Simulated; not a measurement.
## Single-point calculation of W$_{3}$O$_{8}$

W$_{3}$O$_{8}$ (C222, 11 atoms in the cell), computed with DFT PBE+U, scalar-relativistic, plane waves, PAW, Ueff = 6.2 eV on W d, no spin polarisation.

The structure derives from an entry of the Crystallography Open Database. Figures and captions count atoms from 1; the log counts them from 0 in places.

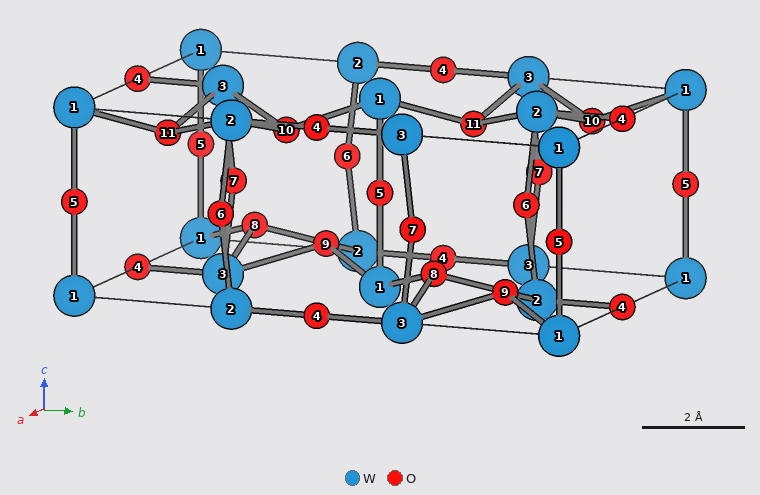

Figure 1. The structure as given in the input (ball-and-stick view of the cell 2 times as large as that of the calculation, set on its symmetry axes, seen slightly off an axis; atoms are numbered from 1 in the order of the input). An atom can appear more than once, as a periodic image.

Input file
```yaml
crystal:
  lattice:
    - [3.193, -5.215, 0.0]
    - [3.193, 5.215, 0.0]
    - [0.0, 0.0, 3.798]
  atoms:
    - { symbol: W, position: [0.0, 0.0, 0.0] }
    - { symbol: W, position: [0.676, 0.324, 0.0] }
    - { symbol: W, position: [0.324, 0.676, 0.0] }
    - { symbol: O, position: [0.5, 0.5, 0.0] }
    - { symbol: O, position: [0.0, 0.0, 0.5] }
    - { symbol: O, position: [0.698, 0.302, 0.5] }
    - { symbol: O, position: [0.302, 0.698, 0.5] }
    - { symbol: O, position: [0.005, 0.309, 0.15] }
    - { symbol: O, position: [0.995, 0.691, 0.15] }
    - { symbol: O, position: [0.309, 0.005, 0.85] }
    - { symbol: O, position: [0.691, 0.995, 0.85] }
basis:
  ecutwfc: 420
kpoints:
  mp_grid: { grid: [4, 4, 6] }
hamiltonian:
  xc: pbe
  hubbard: { sites: [{ species: W, l: d, u_eff: 6.2 }] }
scf:
  occupations: { method: gaussian, width: 0.1 }
output:
  forces: true
  stress: true
  eigenvalues: true
```

Machine: 4 threads of Arm Neoverse V1, 24 GiB of memory available, shared host.

Launch command:
```bash
dft run input.yaml --threads 4 --pin off --max-ram 10240MiB --backend cpu --events-out ev --progress --plain --runs-dir out
```

Output
```
W: projections on atomic orbitals take those of the free atom [Kr 4d10 4f14] 5s2 5p6 5d4 6s2, of charge +0.00 (hamiltonian.pseudopotentials.projection_atoms); the dataset's partial waves leave at most 6.5e-5 of an orbital's norm unspanned inside its sphere
O: projections on atomic orbitals take those of the free atom [He] 2s2 2p4, of charge +0.00 (hamiltonian.pseudopotentials.projection_atoms); the dataset's partial waves leave at most 1.9e-8 of an orbital's norm unspanned inside its sphere
Engine: dft, aarch64-unknown-linux-gnu
Pseudopotentials: kind: paw
Pseudopotential: W, paw, valence charge 14, recommended cutoff 420 eV (normal), W.paw
Pseudopotential: O, paw, valence charge 6, recommended cutoff 420 eV (normal), O.paw
Functional definition: PBE
  parameter kappa = 0.804
  parameter beta = 0.06672455060314922
  exchange = pbe_x(kappa = kappa, mu = beta*pi^2/3)
  correlation = pbe_c(beta = beta)
Crystal: 11 atoms, lattice volume = 126.485 Å³
Basis set: ecut = 420 eV, 2487 PW (Γ), exchange–correlation on 90×90×54 points (8 copies of the dense FFT grid, shifted against one another)
Bands: 56, of which v1, the nominal top of the filled ones, is band 45 counted from 1 (44 counted from 0)
Symmetry: 4 space group operations
Space group: C222 (ITA 21), of the structure as read, at distance tolerance 5.0e-5 Å
k-points: 28 of 96 (time reversal used)
Non-local potential: W, projectors of the file, l = 0: 3, l = 1: 2, l = 2: 2, l = 3: 1
Non-local potential: O, projectors of the file, l = 0: 2, l = 1: 2, l = 2: 1
PAW form: soft (Blöchl's): semilocal exchange-correlation on the pseudo side does not see the compensation charge
PAW one-centre angular grid: W, 590 points (default); XC on 64 Gauss nodes
PAW one-centre angular grid: O, 110 points (default); XC on 64 Gauss nodes
Initial density: superposition of atomic densities (chi_scale 0.1, normalization cell, long waves of neutral atoms under a Hubbard term (reshape's long-wave potential 0.02 eV rms, cloud 2.28 Å wide))
Initial wavefunctions: pseudopotential atomic-orbital guess
Functional: x = pbe(κ = 0.804, μ = 0.2195149727645171), c = pbe(β = 0.06672455060314922)
SCF iter   1: F=—  HF=-35674.936757 eV  |F-HF|=—  |Δ(HF+E_count)|=         —  Δρ=1.40e-1  dr2=2.68e1  ethr=3.10e-3  ⟨swp⟩=5.9  Hψ=6102  notcnv=0
preconditioner: auto → LDOS  [metal: Δε(μ)=0.001 eV  Ē_g=12.108 eV  σ=0.100 eV  W_gap=0.01  n_scr=36 (ndim 8)  ℏωp=26.8 eV  f_vac=0.020  D(μ)=6.65/eV (n_scr^D=60)  β→1.0]
SCF iter   2: F=—  HF=-35673.531493 eV  |F-HF|=—  |Δ(HF+E_count)|=    1.41e0  Δρ=1.57e-1  dr2=2.49e1  ethr=3.10e-3  ⟨swp⟩=3.6  Hψ=4026  notcnv=0  defer=115
SCF iter   3: F=—  HF=-35670.159970 eV  |F-HF|=—  |Δ(HF+E_count)|=    3.37e0  Δρ=4.25e-2  dr2=1.77e0  ethr=3.10e-3  ⟨swp⟩=3.1  Hψ=3546  notcnv=0  defer=102
SCF iter   4: F=—  HF=-35670.275370 eV  |F-HF|=—  |Δ(HF+E_count)|=   1.15e-1  Δρ=2.67e-2  dr2=7.63e-1  ethr=1.96e-3  ⟨swp⟩=2.3  Hψ=2659  notcnv=0  defer=120
SCF iter   5: F=—  HF=-35670.270015 eV  |F-HF|=—  |Δ(HF+E_count)|=   5.35e-3  Δρ=1.50e-2  dr2=2.13e-1  ethr=8.47e-4  ⟨swp⟩=3.4  Hψ=2958  notcnv=0  defer=114
SCF iter   6: F=—  HF=-35670.272943 eV  |F-HF|=—  |Δ(HF+E_count)|=   2.93e-3  Δρ=1.17e-2  dr2=1.74e-1  ethr=2.37e-4  ⟨swp⟩=2.3  Hψ=2884  notcnv=0  defer=128
SCF iter   7: F=—  HF=-35670.246819 eV  |F-HF|=—  |Δ(HF+E_count)|=   2.61e-2  Δρ=4.90e-3  dr2=3.00e-2  ethr=1.94e-4  ⟨swp⟩=2.0  Hψ=2313  notcnv=0  defer=128
SCF iter   8: F=—  HF=-35670.244795 eV  |F-HF|=—  |Δ(HF+E_count)|=   2.02e-3  Δρ=2.64e-3  dr2=9.23e-3  ethr=3.34e-5  ⟨swp⟩=2.1  Hψ=2253  notcnv=0  defer=128
SCF iter   9: F=—  HF=-35670.243504 eV  |F-HF|=—  |Δ(HF+E_count)|=   1.29e-3  Δρ=4.75e-4  dr2=1.81e-4  ethr=1.03e-5  ⟨swp⟩=2.0  Hψ=2293  notcnv=0  defer=128
SCF iter  10: F=—  HF=-35670.243665 eV  |F-HF|=—  |Δ(HF+E_count)|=   1.61e-4  Δρ=1.32e-4  dr2=9.00e-6  ethr=2.01e-7  ⟨swp⟩=2.0  Hψ=2622  notcnv=0  defer=128
SCF iter  11: F=—  HF=-35670.243675 eV  |F-HF|=—  |Δ(HF+E_count)|=   1.07e-5  Δρ=5.35e-5  dr2=3.11e-6  ethr=1.00e-8  ⟨swp⟩=2.0  Hψ=2723  notcnv=0  defer=128
SCF iter  12: F=—  HF=-35670.243677 eV  |F-HF|=—  |Δ(HF+E_count)|=   1.52e-6  Δρ=4.79e-5  dr2=2.54e-6  ethr=3.45e-9  ⟨swp⟩=2.0  Hψ=2370  notcnv=0  defer=128
SCF iter  13: F=—  HF=-35670.243677 eV  |F-HF|=—  |Δ(HF+E_count)|=   3.06e-8  Δρ=1.69e-5  dr2=3.01e-7  ethr=2.82e-9  ⟨swp⟩=2.0  Hψ=2360  notcnv=0  defer=128
SCF iter  14: F=-35670.243677 eV  HF=-35670.243677 eV  |F-HF|=1.75e-9  |Δ(HF+E_count)|=   3.68e-8  Δρ=5.89e-6  dr2=2.24e-8  ethr=1.11e-10  ⟨swp⟩=13.1  Hψ=7436  notcnv=0
SCF 1 converged in 14 iterations: F = -35670.243677 eV  dr2 = 2.24e-8
  greatest PAW one-centre occupation: 1.000 electrons in one spin orbital (limit 2), on the W atom at site 0 (counted from 0), in its partial waves of l = 0
```

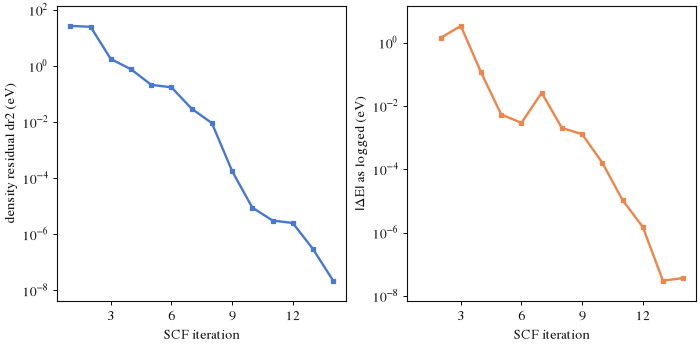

Figure 2. Convergence of the self-consistent field: density residual dr2 and size of the energy change against the SCF iteration. The residual falls at every step.

```
SCF converged after 14 iterations
Free energy (F): -35670.243677 eV
Harris-Foulkes:  -35670.243677 eV  (|F-HF|=1.75e-9)
Internal energy: -35670.243672 eV  (E = F + TS)
E sigma→0 (E₀):  -35670.243675 eV
Entropy (-TS):   -0.000005 eV (-0.000 meV/atom)
Fermi energy:    11.693332 eV
--- Per-component energies (eV) ---
  E_band       = -693.989918
  E_kinetic    = 2742.735054
  E_local      = -6015.712551  (includes V_loc(G=0)·N_el)
  E_nonlocal   = 378.798153
  E_hartree    = 2155.830278
  E_xc         = -1384.533608
  E_vxc        = -1460.621090  (∫ρ·V_xc dr)
  E_hubbard    = 19.725409  (on-site DFT+U / exact-exchange correction)
  E_vhub       = 5.263723  (the Hubbard potential's part of the band-sum identity)
  E_paw        = -26948.673862  (= ΣΔE_a)
  E_vpaw       = -656.134071  (= ΣTr[D̂ρ^β])
  E_aug_tail   = 0.019431  (compensation charges beyond the density's cutoff)
  E_ewald      = -6618.431976
  E_smearing   = -0.000005  (= −TS)
  E_closure    = -0.000000  (closes the sum)
  Σ components = -35670.243677   (vs F -35670.243677, Δ=0.00e0)
--- Forces (eV/Å), atoms counted from 1 ---
  atom   1  W      0.00000000     0.00000000     0.00000000
  atom   2  W      0.00000000    -3.95993287     0.00000000
  atom   3  W      0.00000000     3.95993287     0.00000000
  atom   4  O      0.00000000     0.00000000     0.00000000
  atom   5  O      0.00000000     0.00000000     0.00000000
  atom   6  O      0.00000000     2.23654131     0.00000000
  atom   7  O      0.00000000    -2.23654131     0.00000000
  atom   8  O      2.65058527    -1.28537364    -2.68916237
  atom   9  O     -2.65058527     1.28537364    -2.68916237
  atom  10  O      2.65058527     1.28537364     2.68916237
  atom  11  O     -2.65058527    -1.28537364     2.68916237
  max |Σ_I F_I| component: 2.22e-16 eV/Å
--- Stress (GPa, compression-positive) ---
        8.808315       0.000000       0.000000
        0.000000      11.697794       0.000000
        0.000000       0.000000       3.561337
  P = ⅓ Tr σ = 8.0225 GPa (80.225 kbar)
--- Band table (eV; the first three rows and the last of 28) ---
  k-point 0: bands = ["-65.7605", "-64.7628", "-64.7603", "-30.0220", "-29.9089", "-29.8626", "-29.5263", "-29.4477", "-28.7627", "-28.7239", "-28.6145", "-28.5838", "-9.4210", "-8.2965", "-7.7537", "-7.6230", "-7.2408", "-7.0587", "-6.9450", "-6.4638", "3.0077", "3.7214", "4.0278", "5.1463", "5.2856", "5.9538", "5.9690", "6.2945", "6.3973", "6.6473", "6.7807", "7.0368", "7.4414", "7.6046", "7.7936", "7.9424", "8.3186", "8.4332", "8.5395", "8.9333", "9.1447", "9.2624", "9.6038", "9.8839", "10.1689", "10.5235", "12.1692", "12.6001", "12.9985", "13.5411", "13.9307", "14.8818", "14.9361", "14.9798", "15.3461", "16.0324"]
  k-point 1: bands = ["-65.7606", "-64.7625", "-64.7607", "-30.0211", "-29.9079", "-29.8803", "-29.5254", "-29.4469", "-28.7716", "-28.7360", "-28.6236", "-28.5894", "-9.2934", "-8.1860", "-7.5357", "-7.3965", "-7.3472", "-6.8903", "-6.8048", "-6.4586", "2.9963", "3.5868", "4.0392", "4.9933", "5.0740", "5.4915", "5.5780", "5.7961", "6.1178", "6.1915", "6.3392", "6.3518", "6.5739", "7.4944", "7.7150", "7.7604", "7.9911", "8.3958", "8.6409", "8.8168", "9.1241", "9.3397", "9.7079", "9.8570", "11.1373", "11.4034", "12.1766", "12.8989", "13.1683", "13.5217", "14.1212", "14.8651", "15.1196", "15.1663", "15.3797", "16.4402"]
  k-point 2: bands = ["-65.7602", "-64.7614", "-64.7610", "-30.0192", "-29.9158", "-29.9058", "-29.5238", "-29.4452", "-28.7934", "-28.7636", "-28.6378", "-28.5975", "-9.0689", "-7.9786", "-7.5298", "-7.0723", "-6.8909", "-6.7058", "-6.3344", "-6.3257", "2.9532", "3.2423", "3.5871", "3.9729", "4.2354", "4.7061", "4.7539", "5.0779", "5.3539", "5.6654", "5.7376", "5.9282", "6.0790", "6.6920", "6.9805", "7.3937", "8.0361", "8.4331", "8.7592", "9.0322", "9.3013", "9.4324", "9.7942", "10.2355", "12.1516", "12.5055", "12.8504", "13.7216", "13.7459", "13.9984", "14.6316", "15.1942", "15.2709", "15.4745", "15.5080", "16.4017"]
  k-point 27: bands = ["-65.7595", "-64.7610", "-64.7593", "-30.0201", "-29.9333", "-29.9025", "-29.5192", "-29.4544", "-28.8042", "-28.7815", "-28.6444", "-28.5981", "-8.5079", "-7.8021", "-7.7077", "-7.2777", "-7.2360", "-6.3580", "-6.1016", "-6.0068", "2.6326", "3.2772", "3.4687", "3.6437", "3.9622", "4.4432", "4.5763", "4.5943", "4.6525", "4.8254", "6.1557", "6.2277", "6.3968", "6.4915", "6.8760", "7.3850", "8.0166", "8.2259", "8.4720", "8.6229", "9.0581", "9.5757", "9.7109", "9.9978", "12.2132", "13.1758", "13.3443", "13.4528", "14.1583", "14.4647", "14.6452", "14.8589", "15.6401", "15.7254", "16.3122", "16.6371"]
Occupation matrices written to [file]
```

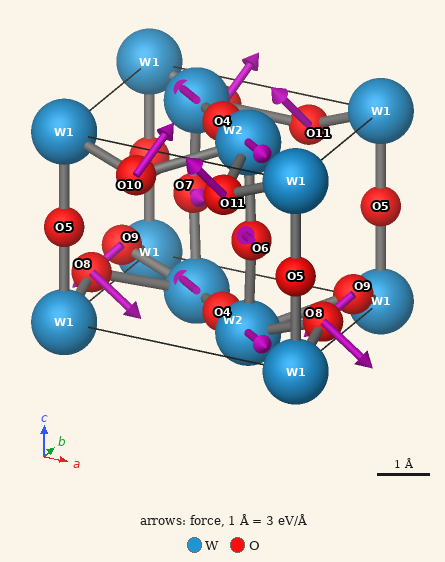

Figure 3. Forces on the atoms as pink arrows (ball-and-stick view of the cell of the calculation, seen slightly off an axis; atoms are numbered from 1 in the order of the input). The largest act on O8, O9, O10, O11 (3.99 eV/Å); W2, W3 (3.96 eV/Å); O6, O7 (2.24 eV/Å). The geometry is not a stationary point of this energy.

Summary

- outcome: converged
- space group (tolerance 0.01 Å): C222 (21)
- electrons treated: 90
- free energy: −35670.2437 eV
- Fermi energy: 11.693 eV
- gap on the k-point mesh: none (metallic)
- pressure: 8.02 GPa
- largest force (length of the vector): 3.989 eV/Å
- wall time: 10 s (CPU time 40 s)
- peak memory: 0.58 GiB

Remarks

Spin–orbit coupling is left out, which matters for W.
